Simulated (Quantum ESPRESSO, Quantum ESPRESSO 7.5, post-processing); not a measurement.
# V(110) under a row of overlayers

Wanted: work-function changes of V(110) along a row of adsorbates.

Main program and level: Quantum ESPRESSO 7.5; plane-wave DFT, PBEsol, GBRV ultrasoft pseudopotentials (geometry by pw.x at PBE, GBRV ultrasoft).

Experimental background.

For V (polycrystalline sample, no single face), “Anisotropic work function of elemental crystals” (2019, arxiv:1902.07811) quotes earlier work: work function, loosely compared (polycrystalline sample, no single face) 4.3 eV.

### 1. The starting structure

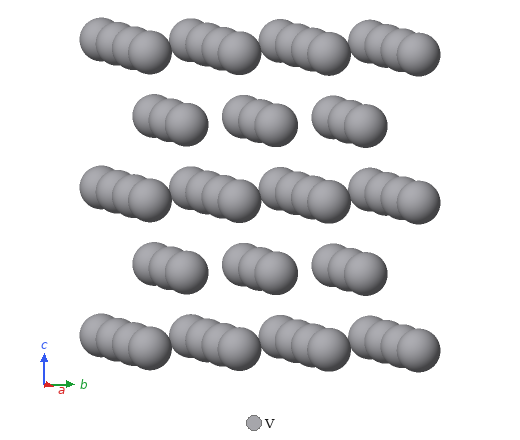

The starting structure, seen from the side, with the c axis up (vanadium grey). 3×3×1 cells are drawn. Some periodic images of atoms are drawn too.

The cell holds 5 atoms: 5 V. Its edges and angles: a = 2.615 Å, b = 2.615 Å, c = 24.542 Å, α = 90.0°, β = 90.0°, γ = 70.5°. It derives from V. Vacuum lies along c.

This is the clean slab. Each overlayer is one atom a surface cell, set on the top site and held there by symmetry.

This run has no spin polarisation, although V can carry a moment. A spin-polarised state was not tried and may lie lower.

### 2. Relaxation with pw.x, clean face, with nosym = False

A first try, with the settings that serve most slabs.

clean.relax.try.in reads:

```
&control
  prefix = 'clean.relax'
  outdir = './out'
  pseudo_dir = './pseudo'
  nstep = 40
  forc_conv_thr = 0.001
  calculation = 'relax'
/
&system
  ibrav = 0
  nat = 5
  ntyp = 1
  ecutwfc = 40
  ecutrho = 200
  occupations = 'smearing'
  smearing = 'mv'
  degauss = 0.02
/
&electrons
  conv_thr = 1e-07
  mixing_beta = 0.4
  electron_maxstep = 120
  mixing_mode = 'local-TF'
/
&ions
/
ATOMIC_SPECIES
  V   50.9415  v_pbe_v1.4.uspp.F.UPF
CELL_PARAMETERS angstrom
  2.13546247918337 -1.51000000000000 0.00000000000000
  2.13546247918337 1.51000000000000 0.00000000000000
  0.00000000000000 0.00000000000000 24.54184991673349
ATOMIC_POSITIONS crystal
  V   0.000000000000 0.000000000000 0.325973796887 0 0 0
  V   0.500000000000 0.500000000000 0.412986898444 0 0 0
  V   0.000000000000 0.000000000000 0.500000000000 0 0 0
  V   0.500000000000 0.500000000000 0.587013101556
  V   0.000000000000 0.000000000000 0.674026203113
K_POINTS automatic
  12 12 1 0 0 0
```

On the command line:

```console
$ OMP_NUM_THREADS=1 mpirun -n 4 pw.x -nk 4 -in clean.relax.try.in > clean.relax.try.out
```

The runs that follow: relaxing the ions, clean face; self-consistent run, clean face; projections on atomic orbitals, clean face; relaxing the ions, H overlayer; ground state, H overlayer; projections on atomic orbitals, H overlayer; relaxation with pw.x, O overlayer; SCF with pw.x, O overlayer; projected density of states, O overlayer; relaxation with pw.x, S overlayer; ground state, S overlayer; projections on atomic orbitals, S overlayer; the series side by side; by hand. Settings of the main run: cutoff 40 Ry, smearing, Marzari-Vanderbilt smearing, smearing width 0.02 Ry, assume isolated esm, esm bc bc1, SCF threshold 1.00e-7 Ry, gbrv-pbesol-1.5 potentials, 12×12×1 k-mesh, mpi ranks 4, pools 4, omp threads 1, overlayer clean.

What does the calculation give for the work function of the clean face, change under O and change under S?

On a clean face of 4.83 eV the changes run from +0.25 eV (S) to +3.20 eV (O) (PBEsol, GBRV ultrasoft). Electronegativity alone doesn't order the changes: height, charge transfer and the push-back of the metal's own spill-out all enter the dipole. Of 4 overlayers planned, 3 are shown; the others were not run or did not converge.

* work function of the clean face: 4.83 eV
* change under H: +1.75 eV
* change under O: +3.20 eV
* change under S: +0.25 eV

The bare face moves by 0.02 eV over the row; it should not move at all, so the changes above are uncertain by about as much. Full 1×1 monolayers on one site are model structures; at this coverage neighbours depolarise each other, and real layers may take other sites or reconstruct. The upper layers were relaxed under PBE at the tabulated lattice constant. The runs have no spin polarisation, although V can carry a moment.

Computed beside measured:

| quantity | measured | PBEsol, GBRV ultrasoft, clean |
| --- | --- | --- |
| work function, loosely compared (polycrystalline sample, no single face) (eV) | 4.3 | 4.83 (+0.53 eV) |

Measured values from arxiv:1902.07811 (2019).

How well it matches: The work function, set beside that of the polycrystal, is off by +0.53 eV. The magnetic state of these runs (no moments) need not be that of the sample, so the match is not graded. A polycrystal averages over faces, so this is a loose comparison.

Wall times in the study that this comes from, which may hold more runs than are used here, all on 4 MPI ranks of Arm Neoverse V2, shared host:

| program | run | level | formula | atoms | k-mesh | cutoff | wall time |
| --- | --- | --- | --- | --- | --- | --- | --- |
| Quantum ESPRESSO's pw.x | relaxation of atoms (ended with an error) | PBE | V | 5 | 12×12×1 | – | 48 s |
| Quantum ESPRESSO's pw.x | relaxation of atoms | PBE | V | 5 | 12×12×1 | 40 Ry | 11 min |
| Quantum ESPRESSO's pw.x | SCF | PBEsol | V | 5 | 12×12×1 | 40 Ry | 1.7 min |
| Quantum ESPRESSO's projwfc.x | projections | PBEsol | V | 5 | – | – | 1.4 s |
| Quantum ESPRESSO's pw.x | relaxation of atoms | PBE | V5H | 6 | 12×12×1 | 40 Ry | 11 min |
| Quantum ESPRESSO's pw.x | SCF | PBEsol | V5H | 6 | 12×12×1 | 40 Ry | 2.2 min |
| Quantum ESPRESSO's projwfc.x | projections | PBEsol | V5H | 6 | – | – | 1.5 s |
| Quantum ESPRESSO's pw.x | relaxation of atoms | PBE | V5O | 6 | 12×12×1 | 40 Ry | 19 min |
| Quantum ESPRESSO's pw.x | SCF | PBEsol | V5O | 6 | 12×12×1 | 40 Ry | 2.7 min |
| Quantum ESPRESSO's projwfc.x | projections | PBEsol | V5O | 6 | – | – | 1.7 s |
| Quantum ESPRESSO's pw.x | relaxation of atoms | PBE | V5S | 6 | 12×12×1 | 40 Ry | 14 min |
| Quantum ESPRESSO's pw.x | SCF | PBEsol | V5S | 6 | 12×12×1 | 40 Ry | 4.1 min |
| Quantum ESPRESSO's projwfc.x | projections | PBEsol | V5S | 6 | – | – | 1.7 s |

Each time is that of one step. Some steps read the files of earlier runs, which need not all be listed here.

[Logs are printed without paths, hosts, clocks, repeated set-up lines and the standing remarks that a program may print on its own settings, such as how far it seeks lower states.]

[Hosts, paths, dates, database ids (printed as entryN), source tags and the programs' standing remarks are cut or masked in the printed files.]

[Maps of the electrostatic potential energy from the unnamed code leave out the sawtooth potential of an applied field or a dipole correction, so their vacuum need not be flat; planar profiles and work functions include it.]
